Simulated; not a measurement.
# Si2Ni (Fm-3m): energy less the reference against strain, fitted and tested on a withheld row

System: Si2Ni (Fm-3m), 2 Si and 1 Ni in the cell. From the study “Si2Ni (Fm-3m) under uniaxial strain along [110]”.

Method: DFT PBEsol, scalar-relativistic, plane waves, PAW; PAW set soft_1. Settings shared by all rows: cutoff 420 eV. The runs are without spin polarisation, although Ni often carries a moment. The PAW files were made for PBE; the program adapts parts of them to the functional of the run, but their partial waves stay those of PBE, an approximation that was not tested in this session. Only the zone centre was solved, so an instability at another wavevector cannot show here.

Stress is positive in compression; energies are extrapolated to zero smearing, and E0 is that at rest; the edges not held and the atoms are relaxed in each cell; all runs use 16×16×16 k points and Methfessel-Paxton smearing of 0.2 eV.

Results; the value marked ? is withheld:

```
strain (%)  energy less the reference (meV/atom)
        -4                                 11.29
        -3                                  6.03
        -2                                  2.53
        -1                                  0.60
         0                                  0.00
         1                                  0.57
         2                                  2.21
         3                                     ?
         4                                  8.39
```

Q: Choose a law, fit it, and give the withheld energy less the reference (strain = 3 %).

**Law.** Counted from rest, the energy starts with the square of the strain, and a cubic term holds the first anharmonic part. In symbols, E = c2 x² + c3 x³, x in %, with energy less the reference in meV/atom.

**Fit.** Least squares on 7 rows gives c2 = 0.6122 and c3 = -0.022344.

```
strain (%)  computed     fit  computed − fit
        -4     11.29  11.225           0.065
        -3      6.03   6.113          -0.083
        -2      2.53   2.628          -0.098
        -1      0.60   0.635          -0.035
         1      0.57   0.590          -0.020
         2      2.21   2.270          -0.060
         4      8.39   8.365           0.025
```

The cubic term is negative, so stretching costs less than compression of the same size.

**Prediction.** At strain = 3 % the law predicts 4.907 meV/atom. The computed value is 4.84 meV/atom, 0.067 below the prediction. The row lies between fitted rows, so this is an interpolation. The miss is about equal to the rms residual of the fit, 0.061.

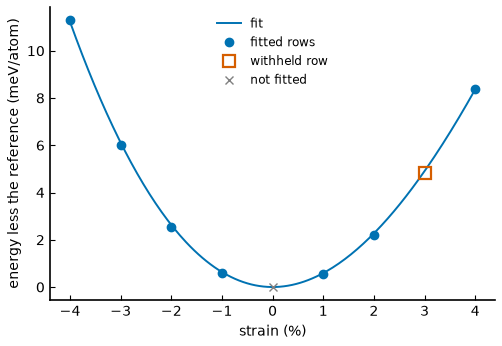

The rows, the fitted law and the withheld row.

Measured cost of this study's runs, whether or not they are used above (PBEsol, Si2Ni, 3 atoms, cutoff 420 eV), all on 4 threads of Arm Neoverse V2, shared host:

| run | k-mesh | runs | wall time |
| --- | --- | --- | --- |
| cell relaxation | 14×14×14 | 1 | 4.2 s |
| cell relaxation | 16×16×16 | 9 | 5.1 to 28 s each |
| DFPT phonons | 16×16×16 | 9 | 16 to 91 s each |

[Logs are printed without paths, hosts, clocks, repeated set-up lines and the standing remarks that a program may print on its own settings, such as how far it seeks lower states.]

[Hosts, paths, dates, database ids (printed as entryN), source tags and the programs' standing remarks are cut or masked in the printed files.]
